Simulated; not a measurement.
**Charge state +2 of Co_Li in LiF (Fm-3m)**

How does the lattice of LiF (Fm-3m) respond to Co_Li at charge +2, and which states lie at the filling edge? The model is a cell of 54 host atoms with 1 Li taken out and 1 Co put in.

Program: an electronic-structure code. Level of theory: plane-wave PAW DFT, PBEsol; relaxation and single points of a defect supercell at fixed charge in a uniform background. Results are calculated unless marked as measured.

**1. The starting structure**

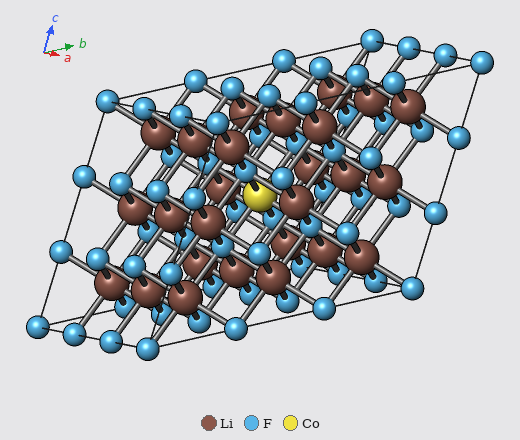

Start, viewed slightly off an axis; lithium brown, fluorine blue, cobalt yellow. Bonds to atoms that aren't drawn are left out. Some periodic images of atoms are drawn too.

The cell holds 54 atoms: 26 Li, 27 F and 1 Co. Its edges and angles: a = 8.499 Å, b = 8.499 Å, c = 8.499 Å, α = 60.0°, β = 60.0°, γ = 60.0°. It derives from LiF (space group Fm-3m). Nearest the centre at fractional (0.667, 0.667, 0.333): Co51 at 0.00 Å, F28 at 2.00 Å, F34 at 2.00 Å, F32 at 2.00 Å, F44 at 2.00 Å, F46 at 2.00 Å, F50 at 2.00 Å, Li13 at 2.83 Å. The cell carries charge +2.

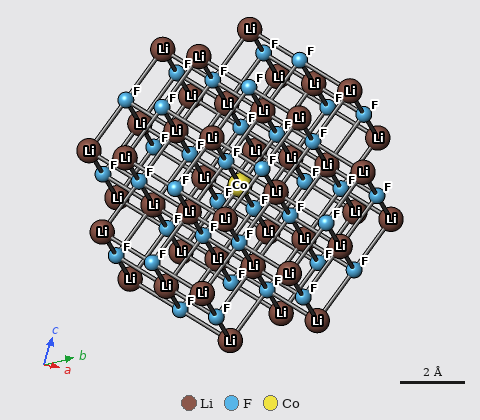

The atoms within 5 Å of the centre.

Known beforehand: the electronic dielectric constant, 2.09, and the static one, 9.46, from a response run on this crystal (DFPT, PBEsol) at that run's own cell.

The cell's shortest repeat is 8.5 Å.

The run is spin-polarised, with the moment locked to 4 μB.

**2. Relaxation, PBEsol**

Random displacements of about 0.05 Å break the site symmetry at the start, so that the relaxation can reach a distorted minimum if there is one. Forces are taken at one point at (¼, ¼, ¼). The cell holds 2 electrons fewer than the neutral one, with a uniform background that keeps it neutral on the whole. The moment is locked at 4 μB to get this spin state; other moments, where tried, are runs of their own.

The input, qp2_M4.relax/input.yaml:

```yaml
crystal:
  lattice:
    - [0.0, 6.00988155, 6.00988155]
    - [6.00988155, 0.0, 6.00988155]
    - [6.00988155, 6.00988155, 0.0]
  atoms:
    - { symbol: Li, position: [0.0, 0.0, 0.0] }
    - { symbol: F, position: [0.16666667, 0.16666667, 0.16666667] }
    - { symbol: Li, position: [0.0, 0.0, 0.33333333] }
    - { symbol: F, position: [0.16666667, 0.16666667, 0.5] }
    - { symbol: Li, position: [0.0, 0.0, 0.66666667] }
    - { symbol: F, position: [0.16666667, 0.16666667, 0.83333333] }
    - { symbol: Li, position: [0.0, 0.33333333, 0.0] }
    - { symbol: F, position: [0.16666667, 0.5, 0.16666667] }
    - { symbol: Li, position: [0.0, 0.33333333, 0.33333333] }
    - { symbol: F, position: [0.16666667, 0.5, 0.5] }
    - { symbol: Li, position: [0.0, 0.33333333, 0.66666667] }
    - { symbol: F, position: [0.16666667, 0.5, 0.83333333] }
    - { symbol: Li, position: [0.0, 0.66666667, 0.0] }
    - { symbol: F, position: [0.16666667, 0.83333333, 0.16666667] }
    - { symbol: Li, position: [0.0, 0.66666667, 0.33333333] }
    - { symbol: F, position: [0.16666667, 0.83333333, 0.5] }
    - { symbol: Li, position: [0.0, 0.66666667, 0.66666667] }
    - { symbol: F, position: [0.16666667, 0.83333333, 0.83333333] }
    - { symbol: Li, position: [0.33333333, 0.0, 0.0] }
    - { symbol: F, position: [0.5, 0.16666667, 0.16666667] }
    - { symbol: Li, position: [0.33333333, 0.0, 0.33333333] }
    - { symbol: F, position: [0.5, 0.16666667, 0.5] }
    - { symbol: Li, position: [0.33333333, 0.0, 0.66666667] }
    - { symbol: F, position: [0.5, 0.16666667, 0.83333333] }
    - { symbol: Li, position: [0.33333333, 0.33333333, 0.0] }
    - { symbol: F, position: [0.5, 0.5, 0.16666667] }
    - { symbol: Li, position: [0.33333333, 0.33333333, 0.33333333] }
    - { symbol: F, position: [0.5, 0.5, 0.5] }
    - { symbol: Li, position: [0.33333333, 0.33333333, 0.66666667] }
    - { symbol: F, position: [0.5, 0.5, 0.83333333] }
    - { symbol: Li, position: [0.33333333, 0.66666667, 0.0] }
    - { symbol: F, position: [0.5, 0.83333333, 0.16666667] }
    - { symbol: Li, position: [0.33333333, 0.66666667, 0.33333333] }
    - { symbol: F, position: [0.5, 0.83333333, 0.5] }
    - { symbol: Li, position: [0.33333333, 0.66666667, 0.66666667] }
    - { symbol: F, position: [0.5, 0.83333333, 0.83333333] }
    - { symbol: Li, position: [0.66666667, 0.0, 0.0] }
    - { symbol: F, position: [0.83333333, 0.16666667, 0.16666667] }
    - { symbol: Li, position: [0.66666667, 0.0, 0.33333333] }
    - { symbol: F, position: [0.83333333, 0.16666667, 0.5] }
    - { symbol: Li, position: [0.66666667, 0.0, 0.66666667] }
    - { symbol: F, position: [0.83333333, 0.16666667, 0.83333333] }
    - { symbol: Li, position: [0.66666667, 0.33333333, 0.0] }
    - { symbol: F, position: [0.83333333, 0.5, 0.16666667] }
    - { symbol: Li, position: [0.66666667, 0.33333333, 0.33333333] }
    - { symbol: F, position: [0.83333333, 0.5, 0.5] }
    - { symbol: Li, position: [0.66666667, 0.33333333, 0.66666667] }
    - { symbol: F, position: [0.83333333, 0.5, 0.83333333] }
    - { symbol: Li, position: [0.66666667, 0.66666667, 0.0] }
    - { symbol: F, position: [0.83333333, 0.83333333, 0.16666667] }
    - { symbol: Co, position: [0.66666667, 0.66666667, 0.33333333], spin: 4.0 }
    - { symbol: F, position: [0.83333333, 0.83333333, 0.5] }
    - { symbol: Li, position: [0.66666667, 0.66666667, 0.66666667] }
    - { symbol: F, position: [0.83333333, 0.83333333, 0.83333333] }
  host:
    repeats: [3, 3, 3]
    atoms:
      - { symbol: Li, position: [0.0, 0.0, 0.0] }
      - { symbol: F, position: [0.5, 0.5, 0.5] }
total_charge: 2
basis:
  ecutwfc: 420
  xc_grid: 2
hamiltonian:
  xc: pbesol
  pseudopotentials: { kind: paw, paw: { folder: soft_1 }, xc_functional: pbe }
kpoints:
  mp_grid: { grid: [1, 1, 1], shift: [0.25, 0.25, 0.25] }
magnetization:
  spin_polarized: true
  initial_magnetization: 4
  spin_locking: { lock_magnetization: hard }
scf:
  occupations: { method: fixed }
  max_iter: 80
output:
  forces: true
  charged_corrections:
    epsilon: 2.09
    static_epsilon: 9.46
    defect_position: [0.666667, 0.666667, 0.333333]
relax:
  f_tol: 0.02
  max_steps: 80
  random_displacement: { amplitude: 0.05, seed: 2320 }
checkpoint:
  write: "../qp2_M4.relax.run"
  compress: false
  write_wavefunctions: true
  write_every: 100000
```

Launch:

```bash
> dft run input.yaml --threads 4 --pin off --max-ram 7536MiB --backend cpu --events-out ev --progress --plain --runs-dir out
```

Numbers of over 12 decimals in the logs are rounded to 6 here.

Log:

```text
[... repeated set-up lines and file paths are left out, and long positions are rounded to six places ...]
Engine: dft, aarch64-unknown-linux-gnu
Pseudopotentials: kind: paw
Pseudopotential: Li, paw, valence charge 3, recommended cutoff 420 eV (normal), soft_1/Li.paw
Pseudopotential: F, paw, valence charge 7, recommended cutoff 420 eV (normal), soft_1/F.paw
Pseudopotential: Co, paw, valence charge 17, recommended cutoff 420 eV (normal), soft_1/Co.paw
Functional definition: PBEsol
  exchange = pbesol_x
  correlation = pbesol_c
Crystal: 54 atoms, lattice volume = 434.138 Å³
Basis set: ecut = 420 eV, 8441 PW (Γ), exchange–correlation on 120×120×120 points (8 copies of the dense FFT grid, shifted against one another)
Bands: 197, of which v1, the nominal top of the filled ones, is band 141 counted from 1 (140 counted from 0)
Symmetry: 1 space group operations
k-points: 1
Non-local potential: Li, projectors of the file, l = 0: 3, l = 1: 2, l = 2: 1
Non-local potential: F, projectors of the file, l = 0: 2, l = 1: 2, l = 2: 1
Non-local potential: Co, projectors of the file, l = 0: 3, l = 1: 2, l = 2: 3, l = 3: 1
PAW form: soft (Blöchl's): semilocal exchange-correlation on the pseudo side does not see the compensation charge
PAW frozen core: F, regenerated for the run's functional, and the local potential with it (the file was generated under x = pbe(κ = 0.804, μ = 0.219515), c = pbe(β = 0.066725))
PAW frozen core: Co, regenerated for the run's functional, and the local potential with it (the file was generated under x = pbe(κ = 0.804, μ = 0.219515), c = pbe(β = 0.066725))
PAW one-centre angular grid: Li, 110 points (default); XC on 64 Gauss nodes
PAW one-centre angular grid: F, 110 points (default); XC on 64 Gauss nodes
PAW one-centre angular grid: Co, 590 points (default); XC on 64 Gauss nodes
Initial density: superposition of atomic densities (chi_scale 0.1, normalization cell, long waves kept (reshape's long-wave potential 0.74 eV rms))
Starting moments: Σ|m| = 4 μB on 1 of 54 sites
Initial wavefunctions: pseudopotential atomic-orbital guess
Functional: x = pbesol(κ = 0.804, μ = 0.123457), c = pbesol(β = 0.046)
SCF iter   1: F=—  HF=-32127.310800 eV  |F-HF|=—  |Δ(HF+E_count)|=         —  Δρ=2.18e-1 (↑5.29e-2 ↓2.18e-1)  dr2=2.87e2  dr2_m=3.02e1  M=4.000 μB ∫|m|=4.242 μB  β_m=0.30  ethr=3.10e-3  ⟨swp⟩=5.0  Hψ=1286  notcnv=0  defer=100
preconditioner: auto → Resta (q_TF=auto, 2.539 Å⁻¹)  ε∞=2.9  [insulator: Δε(μ)=0.047 eV  Ē_g=19.410 eV  n_scr=112 (ndim 8)  ℏωp=26.6 eV  f_vac=0.000  ε∞_Penn≈2.9]
spin=Collinear: Resta preconditioning applied to the charge; magnetization (m = ρ↑ − ρ↓) channel mixes plain (no charge-response kernel on spin).
SCF iter   2: F=—  HF=-32071.033773 eV  |F-HF|=—  |Δ(HF+E_count)|=    5.63e1  Δρ=5.75e-2 (↑2.71e-2 ↓5.75e-2)  dr2=1.65e1  dr2_m=1.90e0  M=4.000 μB ∫|m|=4.160 μB  β_m=0.27  ethr=3.10e-3  ⟨swp⟩=4.0  Hψ=1010  notcnv=0  defer=106
SCF iter   3: F=—  HF=-32068.560674 eV  |F-HF|=—  |Δ(HF+E_count)|=    2.47e0  Δρ=2.88e-2 (↑1.95e-2 ↓2.88e-2)  dr2=5.74e0  dr2_m=4.89e-1  M=4.000 μB ∫|m|=4.100 μB  β_m=0.60  ethr=3.10e-3  ⟨swp⟩=2.5  Hψ=700  notcnv=0  defer=108
SCF iter   4: F=—  HF=-32069.398151 eV  |F-HF|=—  |Δ(HF+E_count)|=   8.37e-1  Δρ=3.56e-2 (↑1.30e-2 ↓3.56e-2)  dr2=5.40e0  dr2_m=1.23e0  M=4.000 μB ∫|m|=4.123 μB  β_m=0.62  ethr=2.03e-3  ⟨swp⟩=2.5  Hψ=591  notcnv=0  defer=105
SCF iter   5: F=—  HF=-32069.578348 eV  |F-HF|=—  |Δ(HF+E_count)|=   1.80e-1  Δρ=2.25e-2 (↑4.15e-3 ↓2.25e-2)  dr2=2.42e0  dr2_m=4.20e-1  M=4.000 μB ∫|m|=4.103 μB  β_m=0.74  ethr=1.91e-3  ⟨swp⟩=2.0  Hψ=502  notcnv=0  defer=106
SCF iter   6: F=—  HF=-32069.648810 eV  |F-HF|=—  |Δ(HF+E_count)|=   7.05e-2  Δρ=6.05e-2 (↑3.43e-3 ↓6.05e-2)  dr2=1.87e1  dr2_m=3.66e0  M=4.000 μB ∫|m|=4.098 μB  β_m=0.55  ethr=8.58e-4  ⟨swp⟩=2.5  Hψ=615  notcnv=0  defer=107  recentre
SCF iter   7: F=—  HF=-32069.837372 eV  |F-HF|=—  |Δ(HF+E_count)|=   1.89e-1  Δρ=2.28e-2 (↑2.46e-3 ↓2.28e-2)  dr2=2.72e0  dr2_m=4.40e-1  M=4.000 μB ∫|m|=4.126 μB  β_m=0.50  ethr=8.58e-4  ⟨swp⟩=2.0  Hψ=472  notcnv=0  defer=106
SCF iter   8: F=—  HF=-32069.668971 eV  |F-HF|=—  |Δ(HF+E_count)|=   1.68e-1  Δρ=1.75e-2 (↑6.23e-4 ↓1.75e-2)  dr2=1.60e0  dr2_m=2.89e-1  M=4.000 μB ∫|m|=4.121 μB  β_m=0.64  ethr=8.58e-4  ⟨swp⟩=2.0  Hψ=413  notcnv=0  defer=101
SCF iter   9: F=—  HF=-32069.524613 eV  |F-HF|=—  |Δ(HF+E_count)|=   1.44e-1  Δρ=1.01e-2 (↑3.69e-4 ↓1.01e-2)  dr2=5.55e-1  dr2_m=1.03e-1  M=4.000 μB ∫|m|=4.104 μB  β_m=0.79  ethr=5.67e-4  ⟨swp⟩=2.0  Hψ=300  notcnv=0  defer=104
SCF iter  10: F=—  HF=-32069.530319 eV  |F-HF|=—  |Δ(HF+E_count)|=   5.71e-3  Δρ=4.26e-2 (↑4.31e-4 ↓4.26e-2)  dr2=9.12e0  dr2_m=1.80e0  M=4.000 μB ∫|m|=4.110 μB  β_m=0.89  ethr=1.97e-4  ⟨swp⟩=2.0  Hψ=413  notcnv=0  defer=108  recentre
SCF iter  11: F=—  HF=-32069.488078 eV  |F-HF|=—  |Δ(HF+E_count)|=   4.22e-2  Δρ=6.53e-3 (↑4.20e-4 ↓6.53e-3)  dr2=2.28e-1  dr2_m=4.14e-2  M=4.000 μB ∫|m|=4.093 μB  β_m=0.74  ethr=1.97e-4  ⟨swp⟩=2.0  Hψ=299  notcnv=0  defer=104
SCF iter  12: F=—  HF=-32069.500509 eV  |F-HF|=—  |Δ(HF+E_count)|=   1.24e-2  Δρ=9.24e-3 (↑2.48e-4 ↓9.24e-3)  dr2=4.34e-1  dr2_m=8.60e-2  M=4.000 μB ∫|m|=4.099 μB  β_m=0.60  ethr=8.10e-5  ⟨swp⟩=1.5  Hψ=297  notcnv=0  defer=104
[...]
relax step  20: F+E_penalty+E_count = -32071.12938097 eV  Δ(F+E_penalty+E_count) = -1.688e-4 eV  max|allowed force component| = 1.145e-2 eV/Å  Δτ_max = 0.0022 Å  (17 SCF iters, accepted)
relax step  21: F+E_penalty+E_count = -32071.12786500 eV  Δ(F+E_penalty+E_count) = +1.516e-3 eV  max|allowed force component| = 7.474e-2 eV/Å  Δτ_max = 0.0222 Å  (15 SCF iters, rejected (line search))
relax step  22: F+E_penalty+E_count = -32071.12971925 eV  Δ(F+E_penalty+E_count) = -3.383e-4 eV  max|allowed force component| = 1.399e-2 eV/Å  Δτ_max = 0.0046 Å  (14 SCF iters, accepted)
relax step  23: F+E_penalty+E_count = -32071.12938755 eV  Δ(F+E_penalty+E_count) = +3.317e-4 eV  max|allowed force component| = 3.890e-2 eV/Å  Δτ_max = 0.0140 Å  (14 SCF iters, rejected (line search))
relax step  24: F+E_penalty+E_count = -32071.12989906 eV  Δ(F+E_penalty+E_count) = -1.798e-4 eV  max|allowed force component| = 7.418e-3 eV/Å  Δτ_max = 0.0045 Å  (13 SCF iters, accepted)
relax step  25: F+E_penalty+E_count = -32071.12987698 eV  Δ(F+E_penalty+E_count) = +2.208e-5 eV  max|allowed force component| = 2.080e-2 eV/Å  Δτ_max = 0.0058 Å  (13 SCF iters, rejected (line search))
[...]
relax step  26: F+E_penalty+E_count = -32071.12994845 eV  Δ(F+E_penalty+E_count) = -4.939e-5 eV  max|allowed force component| = 4.220e-3 eV/Å  Δτ_max = 0.0028 Å  (11 SCF iters, accepted)
NSCF: frozen V_eff on 1 k-points
the band table was solved once a step of the walk had ended and its energy, with any forces and stress, was formed, with the checks that follow a solve (1859 applications of the Hamiltonian). They found nothing against the state; [...]
SCF converged after 11 iterations
Stability checked in part: among states of this total moment the steps that led to this state did not find it unstable. No probe was made; neither looks for a lower state of another moment (fixed_total_moment; see scf.lower_state_search)
Magnetization: 4.0000 μB (143.0000 up, 139.0000 down)
Absolute magnetization: 4.0662 μB (∫|ρ↑−ρ↓|, with the PAW one-centre terms)
Spin contamination: 0.0033 ħ² per cell (⟨S²⟩ above its minimum at these occupations)
Per-site moments (μB) at R_I (Å): [(0.000593604, 0.800799), (0.00194048, 0.789306), (-3.9200997297982e-6, 0.828095), [... 51 left out ...]
Free energy (F): -32071.129948 eV
Harris-Foulkes:  -32071.129949 eV  (|F-HF|=5.50e-8)
Internal energy: -32071.129948 eV  (E = F + TS)
E sigma→0 (E₀):  -32071.129948 eV
Fermi energy:    2.696041 (↑ 2.146355, ↓ 2.696041) eV
--- Per-component energies (eV) ---
  E_band       = -3499.393184
  E_kinetic    = 6067.087703
  E_local      = -22069.570490  (includes V_loc(G=0)·N_el)
  E_nonlocal   = 2286.571668
  E_hartree    = 8110.942983
  E_xc         = -2381.170415
  E_vxc        = -3075.700862  (∫ρ·V_xc dr)
  E_paw        = -7469.778792  (= ΣΔE_a)
  E_vpaw       = -2929.686798  (= ΣTr[D̂ρ^β])
  E_aug_tail   = 0.025554  (compensation charges beyond the density's cutoff)
  E_ewald      = -16616.572530
  E_core_change = 1.334371  (= ΣΔE_core)
  E_smearing   = -0.000000  (= −TS)
  E_closure    = 0.000000  (closes the sum)
  E_deformation_potential = 32.237525  (in the stress; not in F)
  Σ components = -32071.129948   (vs F -32071.129948, Δ=0.00e0)
--- Forces (eV/Å), atoms counted from 1 ---
  atom   1  Li     0.00019842    -0.00020052     0.00093451
  atom   2  F      0.00018622    -0.00002984    -0.00026013
  [... 25 atoms left out ...]
  atom  28  F     -0.00060126     0.00034067     0.00215624
  [... 3 atoms left out ...]
  atom  32  F      0.00116686     0.00271109    -0.00010535
  [... 1 atom left out ...]
  atom  34  F     -0.00302315    -0.00070000     0.00002423
  atom  35  Li    -0.00066182     0.00015195    -0.00006238
  [... 8 atoms left out ...]
  atom  44  F      0.00138003     0.00141008    -0.00144041
  [... 1 atom left out ...]
  atom  46  F     -0.00095674    -0.00418919    -0.00048192
  atom  47  Li    -0.00008579    -0.00067515     0.00013933
  [... 2 atoms left out ...]
  atom  50  F      0.00035372     0.00017072     0.00395121
  atom  51  Co     0.00158407     0.00057639    -0.00421938
  [... 1 atom left out ...]
  atom  53  Li    -0.00033452    -0.00018402     0.00009357
  [... 1 atom left out ...]
  max |Σ_I F_I| component: 5.16e-5 eV/Å
--- Charged-cell corrections in eV (Makov–Payne, q = +2.000 e, ε = 9.460) ---
  F (periodic)     = -32071.129948  (uncorrected; the corrections below are reported, never added to it)
  E_corr1          = +1.161237  (monopole, q²α_M/2εL)
  F Makov-Payne    = -32069.968711  (F + E_corr1; no measured alignment; for a localised charge, not one spread in a band: unchecked)
  no potential alignment in this run, which stands beside a crystal: run the host's input off dft write-host-input, and read the two finished runs by dft place-levels (neither reads a slab, a wire or a sheet, whose cell leaves a vacuum)
--- Band table (eV) ---
  k-point 0 ↑: bands = ["-95.3243", "-59.7083", "-58.1802", "-58.0646", [... 189 left out ...] "18.8135", "18.8538", "18.9064", "18.9918"]
  k-point 0 ↓: bands = ["-91.4433", "-55.3396", "-54.6774", "-54.6209", [... 189 left out ...] "18.8324", "18.8870", "18.9260", "19.0508"]
--- Relaxed structure (26 steps of the walk, 19 accepted, 0 SCFs on fresh bases) ---
  F+E_penalty+E_count = -32071.12994845 eV   max|allowed force component| = 4.220e-3 eV/Å
  atoms:
    - { symbol: Li, position: [0.005817, 0.004379, -0.006139] }
    - { symbol: F, position: [0.165997, 0.167293, 0.164441] }
    [... 25 atoms left out ...]
    - { symbol: F, position: [0.505643, 0.504960, 0.494336] }
    [... 3 atoms left out ...]
    - { symbol: F, position: [0.505700, 0.827809, 0.171273] }
    [... 1 atom left out ...]
    - { symbol: F, position: [0.510060, 0.821767, 0.488414] }
    - { symbol: Li, position: [0.318386, 0.663705, 0.681283] }
    [... 8 atoms left out ...]
    - { symbol: F, position: [0.824504, 0.510170, 0.176370] }
    [... 1 atom left out ...]
    - { symbol: F, position: [0.828880, 0.504076, 0.493542] }
    - { symbol: Li, position: [0.667294, 0.318724, 0.679648] }
    [... 2 atoms left out ...]
    - { symbol: F, position: [0.828863, 0.826911, 0.170516] }
    - { symbol: Co, position: [0.667284, 0.665938, 0.332410] }
    [... 1 atom left out ...]
    - { symbol: Li, position: [0.669653, 0.663713, 0.681164] }
    [... 1 atom left out ...]
```

Wall time 5.1 min (4 threads of Arm Neoverse V1, shared host); peak memory 1.3 GiB; 19 min of CPU time.

Relaxation path (22 of 26):

```csv
step,energy less that of the first step (eV),largest force component (eV/Å)
1,0.0000,1.4062
2,-0.9711,1.0545
3,-0.8816,2.5374
5,-1.6438,0.0868
6,-1.6403,0.1268
7,-1.6486,0.0159
8,-1.6489,0.0110
9,-1.6490,0.0068
11,-1.6491,0.0107
12,-1.6398,0.2202
13,-1.6492,0.0123
14,-1.6493,0.0138
15,-1.6494,0.0152
16,-1.6496,0.0169
18,-1.6499,0.0176
19,-1.0051,2.5181
20,-1.6501,0.0115
21,-1.6486,0.0747
22,-1.6505,0.0140
24,-1.6506,0.0074
25,-1.6506,0.0208
26,-1.6507,0.0042
```

Relaxation steps 3, 6, 12, 19, 21, 23, 25 were tried and not accepted.

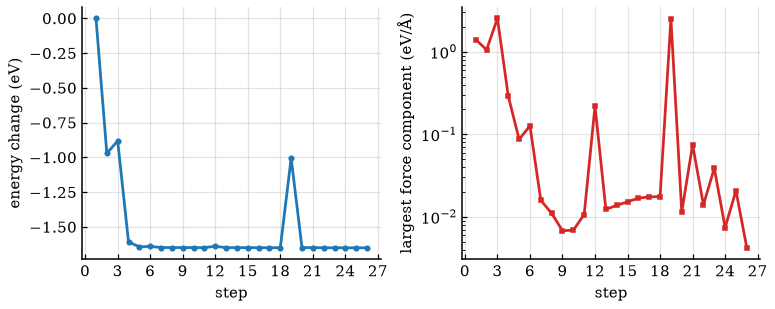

Energy and largest force along the relaxation.

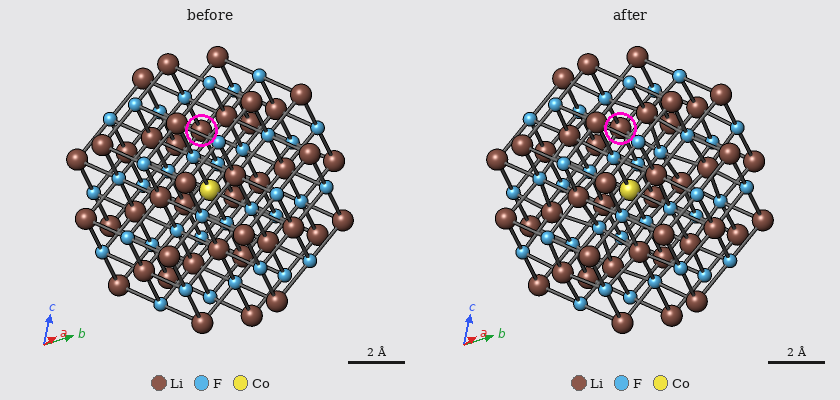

Before and after: the atoms that start within 5 Å of the centre. Li35, which moves most, is ringed if it is among them.

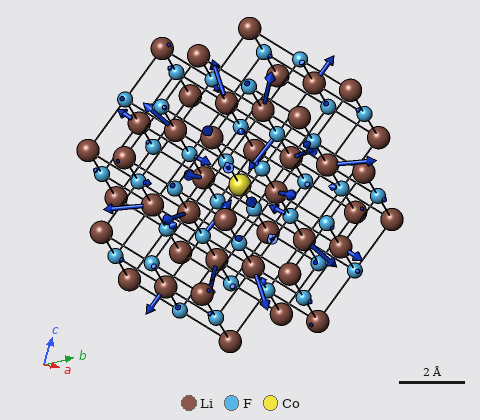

Displacements in the relaxation from the typed sites near the centre, exaggerated, the mean shift taken out; the longest in the cell stands for 0.13 Å.

The atoms that moved most (Å, from the sites as typed, ahead of the random displacement, the mean shift of all atoms taken out):

```csv
atom,dx,dy,dz,length
Li35,0.080,0.000,-0.107,0.134
Li13,-0.080,0.000,0.107,0.133
Li9,-0.080,0.107,0.000,0.133
Li21,0.080,-0.107,0.000,0.133
Li53,0.079,0.107,0.001,0.133
Li45,-0.079,-0.001,-0.107,0.133
Li49,-0.079,-0.107,-0.001,0.133
Li39,0.079,0.001,0.107,0.133
```

The largest force component ends at 0.0042 eV/Å, within the tolerance of 0.02 eV/Å. The energy fell by 1.65 eV, counted from the randomly displaced start.

Neighbours of Co51 at the end:

```csv
atom,distance (Å)
F44,1.874
F34,1.874
F50,1.939
F28,1.939
F32,1.940
F46,1.940
Li37,2.951
Li47,2.951
Li15,2.951
Li33,2.951
Li39,2.965
Li49,2.965
Li45,2.965
Li53,2.965
Li9,2.965
Li21,2.965
```

(Part 1 of 2 ends here.)

[Logs are printed without paths, hosts, clocks, repeated set-up lines and the standing remarks that a program may print on its own settings, such as how far it seeks lower states.]

[Hosts, paths, dates, database ids (printed as entryN), source tags and the programs' standing remarks are cut or masked in the printed files.]

[A defect's name tells the site on which it was built; relaxed atoms can leave that site.]

[For some hosts the program warned that the k-mesh of the response run may be too coarse for force constants and the static dielectric constant; such warnings are not shown here.]
